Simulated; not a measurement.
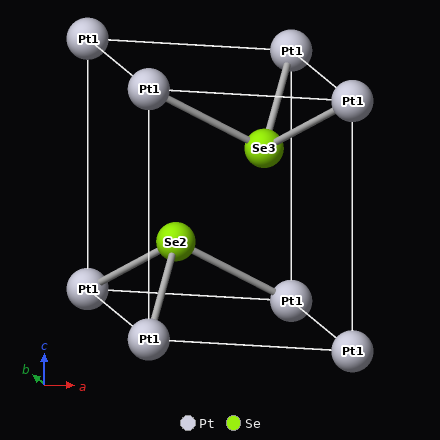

The system is PtSe2 (P-3m1, No. 164; 3 atoms in the cell); the picture shows the reference structure. 
- The energy is mapped over a free internal coordinate and the cell.
- Coordinates scanned: (1) shift of Se2 along [0 0 1] of the conventional cell, Cartesian (0 0 1), its symmetry partners moved as symmetry demands (measured in the relaxed cell); (2) c/a of the conventional cell at fixed volume.
- Nothing is relaxed (all other coordinates fixed).
- Grid: 7 × 7 points.
- Points are written as (first, second).
- Energies: meV/atom, counted from the lowest grid point.
- The lowest point has no gap; 4 points of the grid have one on the k-mesh.
- All numbers below come from DFT PBEsol+D3(BJ), scalar-relativistic, plane waves, PAW. Settings: cutoff 420 eV, k-mesh 12×12×8 in the order of the run's cell vectors, gaussian smearing 0.15 eV, no spin polarisation.

Its coordinates:

```yaml
crystal:
  lattice:
    - [3.73886, 0.00000, 0.00000]
    - [-1.86943, 3.23795, 0.00000]
    - [0.00000, 0.00000, 4.62967]
  atoms:
    - { symbol: Pt, position: [0.00000, 0.00000, 0.00000] }
    - { symbol: Se, position: [0.33333, 0.66667, 0.27215] }
    - { symbol: Se, position: [0.66667, 0.33333, 0.72785] }
```

The input of one point:

```yaml
crystal:
  lattice:
    - [3.7388646046, 0.0, 0.0]
    - [-1.8694323023, 3.2379517289, 0.0]
    - [0.0, 0.0, 4.6296715343]
  atoms:
    - { symbol: Pt, position: [0.0, 0.0, 0.0] }
    - { symbol: Se, position: [0.3333333333, 0.6666666667, 0.2721511594] }
    - { symbol: Se, position: [0.6666666667, 0.3333333333, 0.7278488406] }
basis:
  ecutwfc: 420
kpoints:
  mp_grid: { grid: [12, 12, 8] }
hamiltonian:
  xc: pbesol
  pseudopotentials: { kind: paw, paw: { folder: soft_1 } }
  dispersion: d3bj
scf:
  occupations: { method: gaussian, width: 0.15 }
output:
  forces: true
  stress: true
  eigenvalues: true
  write_density: true
  write_potential: true
  elf: true
  volumetric_format: npy
```

Range: shift of Se2 along [0 0 1] of the conventional cell, Cartesian (0 0 1), its symmetry partners moved as symmetry demands (measured in the relaxed cell) from −0.3 to 0.3 Å; c/a of the conventional cell at fixed volume from 1.139 to 1.337.

What landscape does the calculation give?

The lowest grid point is at (0.0 Å, 1.238). No other kind of well shows on this grid. The highest grid point, (−0.3 Å, 1.337), lies 502 meV/atom above the lowest.

```csv
"second ↓, first →",−0.3,−0.2,−0.1,0.0,0.1,0.2,0.3
1.337,502,225,66,18,64,183,373
1.304,475,211,56,8,53,172,364
1.271,450,199,50,2,45,164,357
1.238,427,190,46,0,43,161,352
1.205,407,184,47,2,45,162,351
1.172,389,182,52,10,51,167,353
1.139,375,183,61,22,64,178,358
```

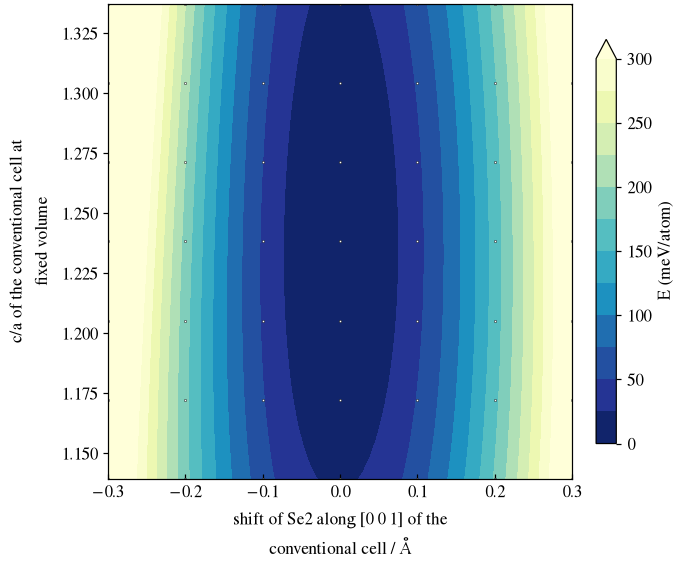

The picture shows filled contours, dots at the grid points, one colour for all values above the top of the scale. Between grid points the surface is interpolated.

Time for the 49 points that were run: 11 min on 1 thread of Arm Neoverse V1, on a shared host.
